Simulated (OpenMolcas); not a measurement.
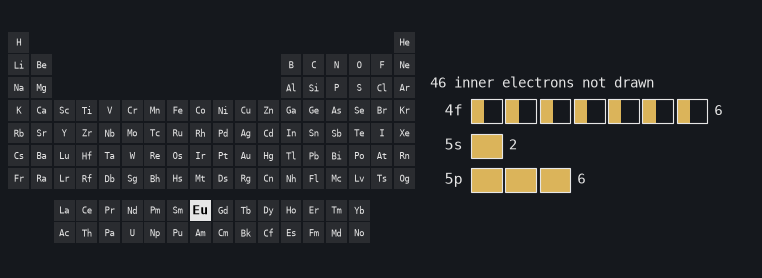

Figure 1. Left, the place of europium in the periodic table; right, the outer shells of the leading configuration of the lowest level: a box for each of the 2l + 1 orbitals, shaded by the share of the shell that is filled, with the electron count at the right.

**Multiconfigurational calculation for Eu³⁺ (part 1 of 2)**

System: Eu³⁺, among 6 point charges of −1.5 e at 2.74 Å, trigonal antiprism (D3d), axial distortion 1.2, whose field is part of the energies.
Method: state-averaged CASSCF, active space 6 electrons in the shell 4f, basis ANO-RCC-VDZP, DKH2 scalar Hamiltonian, spin-orbit coupling by RASSI with atomic mean-field integrals (OpenMolcas).

Input file:
```
&GATEWAY
Coord
1

Eu 0.0 0.0 0.0
Basis=ANO-RCC-VDZP
Group=XYZ
NoMove
AngMom=0.0 0.0 0.0
AMFI
XField
3 Angstrom 0
0.000000 2.496905 1.128302 -1.500000
2.162383 -1.248453 1.128302 -1.500000
2.162383 1.248453 -1.128302 -1.500000
&SEWARD
&RASSCF
FileOrb=start.orb
Symmetry=1
Spin=7
nActEl=6 0 0
Inactive=15 12
Ras2=0 7
CIRoot=7 7 1
SDav=7
CIMx=300
Iter=120 100
PrWF=0.3
OrbListing=Nothing
MaxOrb=0
>>> COPY $Project.JobIph JOB001
&RASSCF
FileOrb=start.orb
Symmetry=1
Spin=5
nActEl=6 0 0
Inactive=15 12
Ras2=0 7
CIRoot=140 140 1
SDav=140
CIMx=300
Iter=120 100
PrWF=0.3
OrbListing=Nothing
MaxOrb=0
CIOnly
>>> COPY $Project.JobIph JOB002
&RASSCF
FileOrb=start.orb
Symmetry=1
Spin=3
nActEl=6 0 0
Inactive=15 12
Ras2=0 7
CIRoot=162 162 1
SDav=588
CIMx=300
Iter=120 100
PrWF=0.3
OrbListing=Nothing
MaxOrb=0
CIOnly
>>> COPY $Project.JobIph JOB003
&RASSI
NrOfJobIphs=2 7 77
1 2 3 4 5 6 7
1 2 3 4 5 6 7 8 9 10 11 12 13 14 15 16 17 18 19 20 21 22 23 24 25 26 27
28 29 30 31 32 33 34 35 36 37 38 39 40 41 42 43 44 45 46 47 48 49 50 51
52 53 54 55 56 57 58 59 60 61 62 63 64 65 66 67 68 69 70 71 72 73 74 75
76 77
IphNames
JOB001
JOB002
EJob
SpinOrbit
DIPRint=1.0
SOCoupling=1000.0
Subsets=2
Property=9
'ANGMOM' 1 'ANGMOM' 2 'ANGMOM' 3 'MLTPL  1' 1 'MLTPL  1' 2 'MLTPL  1' 3
'AMFI' 1 'AMFI' 2 'AMFI' 3
SOProperty=3
'ANGMOM' 1 'ANGMOM' 2 'ANGMOM' 3
```

The file start.orb holds starting orbitals from an earlier step. A driver script formed the levels outside the program, from RASSI's spin-orbit matrix and the active-space energies, averaged over the components of each term or state.

Command:
```bash
OMP_NUM_THREADS=1 MOLCAS_MEM=2252 MOLCAS_PROJECT=a pymolcas a.inp > a.log  # once for each step of the input, in one work folder
```

Output (extracts):
```
--- SEWARD ---
Basis set label: EU.ANO-RCC...7S6P4D2F1G.

      Electronic valence basis set:
      ------------------
      Associated Effective Charge  63.000000 au
      Associated Actual Charge     63.000000 au
      Nuclear Model: Point charge

      Shell  nPrim  nBasis  Cartesian Spherical Contaminant
         s      25       7        X
         p      22       6        X
         d      15       4                 X
         f      11       2                 X
         g       4       1                 X
                  Relativistic Douglas-Kroll-Hess integrals:
                    - DKH order of Hamiltonian: 2
                    - DKH order of Properties : 0
                  Atomic mean-field integrals
--- RASSCF ---
Wave function specifications:
      -----------------------------

      Number of closed shell electrons          54
      Number of electrons in active shells       6
      Max number of holes in RAS1 space          0
      Max nr of electrons in RAS3 space          0
      Number of inactive orbitals               27
      Number of active orbitals                  7
      Number of secondary orbitals              34
      Spin quantum number                      3.0
      State symmetry                             1
Orbital specifications:
      -----------------------

      Symmetry species                           1   2
                                                ag  au
      Frozen orbitals                            0   0
      Inactive orbitals                         15  12
      Active orbitals                            0   7
      RAS1 orbitals                              0   0
      RAS2 orbitals                              0   7
      RAS3 orbitals                              0   0
      Secondary orbitals                        21  13
      Deleted orbitals                           0   0
      Number of basis functions                 36  32
      Number of CSFs                             7
      Number of root(s) required                 7
      Iter CI   SX   CI       RASSCF       Energy    max ROT     max BLB   max BLB  Level Ln srch  Step   QN
          iter iter root      energy       change     param      element    value   shift minimum  type update
 Nr of preliminary CI iterations:   1
      Total energies have been shifted. Add               -10000.00 au
        1   1    8    0  -838.58182861    0.00E+00  -9.51E-02   11  24 2 -3.02E-01*  0.00   0.00    SX    NO
        2   1    9    0  -838.69100835   -1.09E-01* -7.11E-02   14  27 1 -1.49E-01*  0.30   0.00    SX    NO
        3   1    9    0  -838.72312450   -3.21E-02* -4.82E-02    9  25 2  1.00E-01*  0.03   0.00    SX    NO
        4   1    9    0  -838.73057547   -7.45E-03*  3.76E-02   12  25 2  7.08E-02*  0.22   0.00    SX    NO
        5   1    9    0  -838.73702664   -6.45E-03*  1.43E-02    9  25 2  5.35E-02*  0.07   0.59    LS   YES
        6   1    7    0  -838.74367406   -6.65E-03*  1.29E-03    9  25 2  6.23E-03*  0.13   1.09    QN   YES
        7   1    7    0  -838.74371821   -4.42E-05* -8.65E-04   16  22 2 -3.00E-04*  0.13   1.01    QN   YES
        8   1    6    0  -838.74371835   -1.31E-07* -3.71E-04   16  22 2  2.44E-04*  0.13   0.57    LS   YES
        9   1    6    0  -838.74371851   -1.70E-07* -1.94E-05   12  25 1  6.26E-05   0.13   1.00    QN   YES
       10   1    5    0  -838.74371852   -6.78E-09   1.19E-05   12  25 2  1.27E-05   0.13   1.05    QN   YES
      Convergence after 10 iterations
       11   1    5    0  -838.74371852   -3.29E-10   1.19E-05   12  25 1 -4.33E-06   0.13   1.05    QN   YES
      Natural orbitals and occupation numbers for root  1
      sym 2:  -0.000000   1.000000   1.000000   1.000000   1.000000   1.000000   1.000000
      Natural orbitals and occupation numbers for root  2
      sym 2:   1.000000   1.000000   1.000000   1.000000   1.000000   1.000000   0.000000
      Natural orbitals and occupation numbers for root  3
      sym 2:   1.000000  -0.000000   1.000000   1.000000   1.000000   1.000000   1.000000
::    RASSCF root number  1 Total energy: -10838.74671470
::    RASSCF root number  2 Total energy: -10838.74641588
::    RASSCF root number  3 Total energy: -10838.74386731
::    RASSCF root number  4 Total energy: -10838.74386731
::    RASSCF root number  5 Total energy: -10838.74192149
::    RASSCF root number  6 Total energy: -10838.74192148
::    RASSCF root number  7 Total energy: -10838.74132149
--- RASSCF ---
Wave function specifications:
      -----------------------------

      Number of closed shell electrons          54
      Number of electrons in active shells       6
      Max number of holes in RAS1 space          0
      Max nr of electrons in RAS3 space          0
      Number of inactive orbitals               27
      Number of active orbitals                  7
      Number of secondary orbitals              34
      Spin quantum number                      2.0
      State symmetry                             1
Orbital specifications:
      -----------------------

      Symmetry species                           1   2
                                                ag  au
      Frozen orbitals                            0   0
      Inactive orbitals                         15  12
      Active orbitals                            0   7
      RAS1 orbitals                              0   0
      RAS2 orbitals                              0   7
      RAS3 orbitals                              0   0
      Secondary orbitals                        21  13
      Deleted orbitals                           0   0
      Number of basis functions                 36  32
      Number of CSFs                           140
      Number of root(s) required               140
      Iter CI   SX   CI       RASSCF       Energy    max ROT     max BLB   max BLB  Level Ln srch  Step   QN
          iter iter root      energy       change     param      element    value   shift minimum  type update
 Nr of preliminary CI iterations:   1
        1   1    0    0-10838.52037143    0.00E+00   0.00E+00   19  32 2 -1.73E-02*  0.00   0.00    SX    NO
      Natural orbitals and occupation numbers for root  1
      sym 2:   0.765720   0.821713   0.907088   0.924116   0.909802   0.893351   0.778211
      Natural orbitals and occupation numbers for root  2
      sym 2:   0.765373   0.893610   0.821512   0.923975   0.908242   0.908622   0.778666
      Natural orbitals and occupation numbers for root  3
      sym 2:   0.928414   0.898384   0.761906   0.923631   0.870069   0.798300   0.819296
::    RASSCF root number  1 Total energy: -10838.63365999
::    RASSCF root number  2 Total energy: -10838.63365999
::    RASSCF root number  3 Total energy: -10838.63286236
::    RASSCF root number  4 Total energy: -10838.63286236
::    RASSCF root number  5 Total energy: -10838.63263307
::    RASSCF root number  6 Total energy: -10838.61785126
::    RASSCF root number  7 Total energy: -10838.61782961
::    RASSCF root number  8 Total energy: -10838.61782961
::    RASSCF root number  9 Total energy: -10838.61776672
::    RASSCF root number 10 Total energy: -10838.61776672
::    RASSCF root number 11 Total energy: -10838.61771641
::    RASSCF root number 12 Total energy: -10838.61734547
::    RASSCF root number 13 Total energy: -10838.61727816
::    RASSCF root number 14 Total energy: -10838.61727816
::    RASSCF root number 15 Total energy: -10838.61712903
::    RASSCF root number 16 Total energy: -10838.61712903
::    RASSCF root number 17 Total energy: -10838.61680078
::    RASSCF root number 18 Total energy: -10838.61675273
::    RASSCF root number 19 Total energy: -10838.61671580
::    RASSCF root number 20 Total energy: -10838.61671580
::    RASSCF root number 21 Total energy: -10838.61668135
::    RASSCF root number 22 Total energy: -10838.61668135
::    RASSCF root number 23 Total energy: -10838.61274374
::    RASSCF root number 24 Total energy: -10838.61274374
::    RASSCF root number 25 Total energy: -10838.61184775
::    RASSCF root number 26 Total energy: -10838.61183311
::    RASSCF root number 27 Total energy: -10838.61111308
::    RASSCF root number 28 Total energy: -10838.61111308
::    RASSCF root number 29 Total energy: -10838.61055677
::    RASSCF root number 30 Total energy: -10838.61055676
--- RASSCF ---
Wave function specifications:
      -----------------------------

      Number of closed shell electrons          54
      Number of electrons in active shells       6
      Max number of holes in RAS1 space          0
      Max nr of electrons in RAS3 space          0
      Number of inactive orbitals               27
      Number of active orbitals                  7
      Number of secondary orbitals              34
      Spin quantum number                      1.0
      State symmetry                             1
Orbital specifications:
      -----------------------

      Symmetry species                           1   2
                                                ag  au
      Frozen orbitals                            0   0
      Inactive orbitals                         15  12
      Active orbitals                            0   7
      RAS1 orbitals                              0   0
      RAS2 orbitals                              0   7
      RAS3 orbitals                              0   0
      Secondary orbitals                        21  13
      Deleted orbitals                           0   0
      Number of basis functions                 36  32
      Number of CSFs                           588
      Number of root(s) required               162
      Iter CI   SX   CI       RASSCF       Energy    max ROT     max BLB   max BLB  Level Ln srch  Step   QN
          iter iter root      energy       change     param      element    value   shift minimum  type update
 Nr of preliminary CI iterations:   1
        1   1    0    0-10838.51289484    0.00E+00   0.00E+00   19  32 2 -1.71E-02*  0.00   0.00    SX    NO
      Natural orbitals and occupation numbers for root  1
      sym 2:   0.861917   0.849822   0.875384   0.833607   0.875384   0.849822   0.854064
      Natural orbitals and occupation numbers for root  2
      sym 2:   0.823248   0.854832   0.879228   0.871351   0.870542   0.854398   0.846402
      Natural orbitals and occupation numbers for root  3
      sym 2:   0.823177   0.855260   0.869264   0.872571   0.879129   0.853979   0.846620
::    RASSCF root number  1 Total energy: -10838.53977090
::    RASSCF root number  2 Total energy: -10838.53975048
::    RASSCF root number  3 Total energy: -10838.53975048
::    RASSCF root number  4 Total energy: -10838.53545786
::    RASSCF root number  5 Total energy: -10838.53542754
::    RASSCF root number  6 Total energy: -10838.53542754
::    RASSCF root number  7 Total energy: -10838.53534199
::    RASSCF root number  8 Total energy: -10838.53534199
::    RASSCF root number  9 Total energy: -10838.53525363
::    RASSCF root number 10 Total energy: -10838.53511010
::    RASSCF root number 11 Total energy: -10838.53497720
::    RASSCF root number 12 Total energy: -10838.53497719
::    RASSCF root number 13 Total energy: -10838.53475570
::    RASSCF root number 14 Total energy: -10838.53475570
::    RASSCF root number 15 Total energy: -10838.53449341
::    RASSCF root number 16 Total energy: -10838.53449121
::    RASSCF root number 17 Total energy: -10838.53418652
::    RASSCF root number 18 Total energy: -10838.53418652
::    RASSCF root number 19 Total energy: -10838.53383086
::    RASSCF root number 20 Total energy: -10838.53383086
::    RASSCF root number 21 Total energy: -10838.53340845
::    RASSCF root number 22 Total energy: -10838.53340838
::    RASSCF root number 23 Total energy: -10838.53287486
::    RASSCF root number 24 Total energy: -10838.53287486
::    RASSCF root number 25 Total energy: -10838.53214146
::    RASSCF root number 26 Total energy: -10838.53214146
::    RASSCF root number 27 Total energy: -10838.53029324
::    RASSCF root number 28 Total energy: -10838.53026699
::    RASSCF root number 29 Total energy: -10838.53026699
::    RASSCF root number 30 Total energy: -10838.53019394
```

(Continued in part 2.) Outcome of the run: converged.

Cost: the OpenMolcas run behind this needed 60 s of wall time on one thread of Arm Neoverse V1. The host was shared with other jobs, which can slow a run.
